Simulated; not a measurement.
Run report: Ca3GdAl8, single-point calculation (part 1 of 2)

- system: Ca3GdAl8 (R3m, 12 atoms in the cell)
- method: DFT r2SCAN, scalar-relativistic, plane waves, PAW, spin-polarised

The structure derives from a Materials Project entry. Figures and captions count atoms from 1; the log counts them from 0 in places.

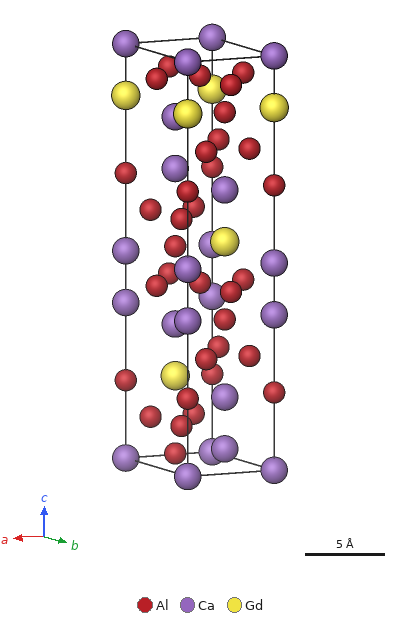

Fig. 1: The structure as given in the input (spheres-only view of the cell 3 times as large as that of the calculation, set on its symmetry axes, seen at an oblique angle). An atom can appear more than once, as a periodic image.

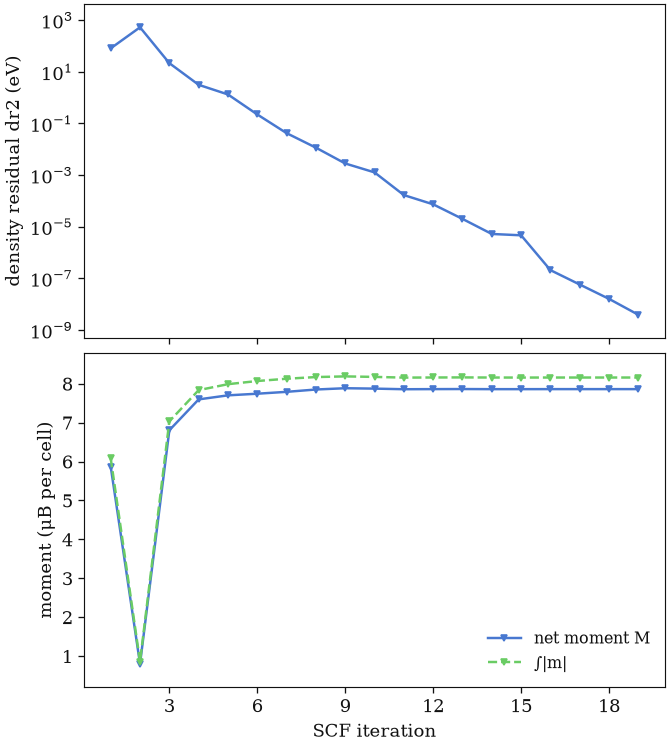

Fig. 2: Convergence of the self-consistent field: density residual dr2 and magnetic moment against the SCF iteration. The residual comes down, with one marked jump up, by a factor of about 7, at step 2. The net moment goes from 5.9 to 7.9 μB per cell, with excursions between 0.8 and 7.9 on the way.

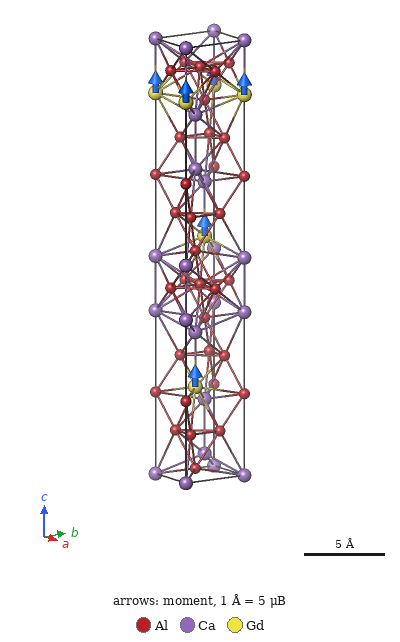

Fig. 3: Magnetic moments of the sites as blue arrows (ball-and-stick view of the cell 3 times as large as that of the calculation, set on its symmetry axes, seen slightly off an axis); small moments hardly show. The run is collinear, so the axis drawn is arbitrary. Site moments: Gd12 (7.30 μB); Ca11 (0.05 μB). They are counted near the atoms and needn't add up to the moment of the cell. Atoms are counted from 1 in the order of the input.

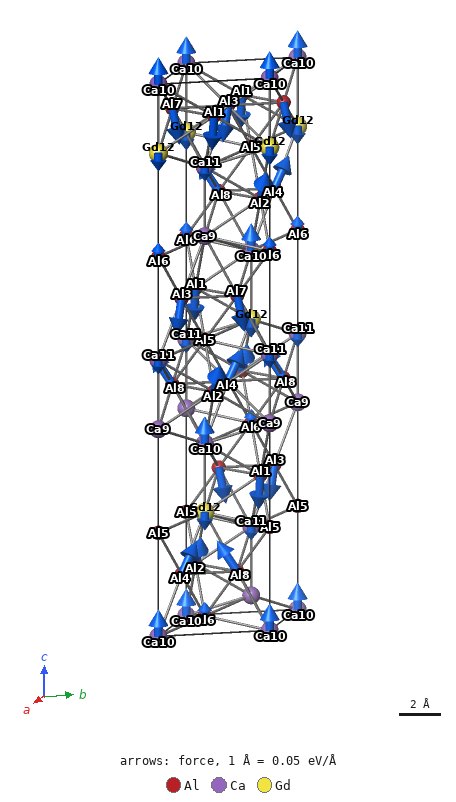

Fig. 4: Forces on the atoms as blue arrows (ball-and-stick view of the cell 3 times as large as that of the calculation, set on its symmetry axes, seen slightly off an axis; atoms are numbered from 1 in the order of the input). The largest act on Al1, Al2, Al3, Al4, Al7, Al8 (0.09 eV/Å); Ca10 (0.07 eV/Å); Gd12 (0.05 eV/Å); Al6 (0.04 eV/Å), among others. The geometry is not a stationary point of this energy.

The input and output of the run follow.

Input:
```yaml
crystal:
  lattice:
    - [2.84687359, 1.64364323, 9.21446793]
    - [-2.84687359, 1.64364323, 9.21446793]
    - [0.0, -3.28728647, 9.21446793]
  atoms:
    - { symbol: Al, position: [0.937061, 0.437355, 0.437355] }
    - { symbol: Al, position: [0.438381, 0.937428, 0.937428] }
    - { symbol: Al, position: [0.437355, 0.937061, 0.437355] }
    - { symbol: Al, position: [0.937428, 0.438381, 0.937428] }
    - { symbol: Al, position: [0.187601, 0.187601, 0.187601] }
    - { symbol: Al, position: [0.687449, 0.687449, 0.687449] }
    - { symbol: Al, position: [0.437355, 0.437355, 0.937061] }
    - { symbol: Al, position: [0.937428, 0.937428, 0.438381] }
    - { symbol: Ca, position: [0.375037, 0.375037, 0.375037] }
    - { symbol: Ca, position: [0.999881, 0.999881, 0.999881] }
    - { symbol: Ca, position: [0.499994, 0.499994, 0.499994] }
    - { symbol: Gd, position: [0.875029, 0.875029, 0.875029], spin: 7.0 }
basis:
  ecutwfc: 500
kpoints:
  mp_grid: { grid: [6, 6, 6] }
hamiltonian:
  xc: r2scan
scf:
  occupations: { method: gaussian, width: 0.1 }
  lower_state_search: "off"
output:
  forces: true
  stress: true
  eigenvalues: true
  populations: true
  hubbard: { sites: [{ species: Gd, l: f }] }
magnetization:
  spin_polarized: true
```

Launched with:
```bash
dft run input.yaml --threads 8 --pin off --max-ram 14336MiB --backend cpu --events-out ev --progress --plain --runs-dir out
```

Output:
```
basis.fft_grid_basis auto: the FFT boxes are laid along the combinations [[1, 0, -1], [0, 1, -1], [0, 0, 1]] of the cell's own vectors, 5.694, 5.694 and 9.783 Å long. The dense box has 45×45×72 points. Along the cell's own vectors, as sized, it would have 72×72×72, 2.56 times as many. Of the 6 symmetry operations that the crystal satisfies within crystal.symmetry.tolerance (time reversal apart; of a slab, those that keep its plane) the dense box along the cell's own vectors carries 6, and the one as laid loses 4 of those. basis.fft_grid_basis: typed keeps the cell's own vectors: state it where this run's energies or levels are differenced outside the engine with another run's, or held beside a run that keeps those vectors.
Gd: projections on atomic orbitals take those of the free atom [Kr 4d10] 4f7 5s2 5p6 5d1 6s2, of charge +0.00 (hamiltonian.pseudopotentials.projection_atoms); the dataset's partial waves leave at most 2.5e-4 of an orbital's norm unspanned inside its sphere
Engine: dft, aarch64-unknown-linux-gnu
Pseudopotentials: kind: paw
Pseudopotential: Al, paw, valence charge 3, recommended cutoff 500 eV (meta_gga), Al.paw
Pseudopotential: Ca, paw, valence charge 10, recommended cutoff 500 eV (meta_gga), Ca.paw
Pseudopotential: Gd, paw, valence charge 18, recommended cutoff 500 eV (meta_gga), Gd.paw
Functional definition: r2SCAN
  parameter k0 = 0.174
  parameter k1 = 0.065
  parameter a1 = 4.9479
  exchange = r2scan_x(k0 = k0, k1 = k1, a1 = a1)
  correlation = r2scan_c
Crystal: 12 atoms, lattice volume = 258.700 Å³
Basis set: ecut = 500 eV, 6573 PW (Γ), FFT grids on a1−a3, a2−a3, a3, exchange–correlation on 180×180×288 points (64 copies of the dense FFT grid, shifted against one another)
Bands: 52, of which v1, the nominal top of the filled ones, is band 36 counted from 1 (35 counted from 0)
Symmetry: 6 space group operations
Space group: R3m (ITA 160), of the structure as read, at distance tolerance 6.4e-5 Å
Magnetic group: BNS 160.65 (UNI 1295), of the structure as read, at distance tolerance 6.4e-5 Å
k-points: 32 of 216 (time reversal used)
Non-local potential: Al, projectors of the file, l = 0: 2, l = 1: 2, l = 2: 1
Non-local potential: Ca, projectors of the file, l = 0: 3, l = 1: 2, l = 2: 2
Non-local potential: Gd, projectors of the file, l = 0: 3, l = 1: 2, l = 2: 2, l = 3: 3
PAW form: soft (Blöchl's): semilocal exchange-correlation on the pseudo side does not see the compensation charge
PAW frozen core: Al, regenerated for the run's functional (the file was generated under x = pbe(κ = 0.804, μ = 0.2195149727645171), c = pbe(β = 0.06672455060314922))
PAW frozen core: Ca, regenerated for the run's functional (the file was generated under x = pbe(κ = 0.804, μ = 0.2195149727645171), c = pbe(β = 0.06672455060314922))
PAW frozen core: Gd, regenerated for the run's functional (the file was generated under x = pbe(κ = 0.804, μ = 0.2195149727645171), c = pbe(β = 0.06672455060314922))
PAW one-centre angular grid: Al, 302 points (default); XC on 160 Gauss nodes
PAW one-centre angular grid: Ca, 302 points (default); XC on 160 Gauss nodes
PAW one-centre angular grid: Gd, 2702 points (default); XC on 224 Gauss nodes
Initial density: superposition of atomic densities (chi_scale 0.1, normalization cell, long waves kept (reshape's long-wave potential 0.18 eV rms))
Starting moments: Σ|m| = 7 μB on 1 of 12 sites
Initial wavefunctions: pseudopotential atomic-orbital guess
Functional: x = r2scan, c = r2scan; τ floored in thin density (d = 2e-4 eV/Å³)
```

Timing: the r2SCAN single point behind this (12 atoms in its input) took 65 s (wall time) on 8 threads of Arm Neoverse V1, with a peak memory of 2 GiB. The host was shared, and the program was a development build.
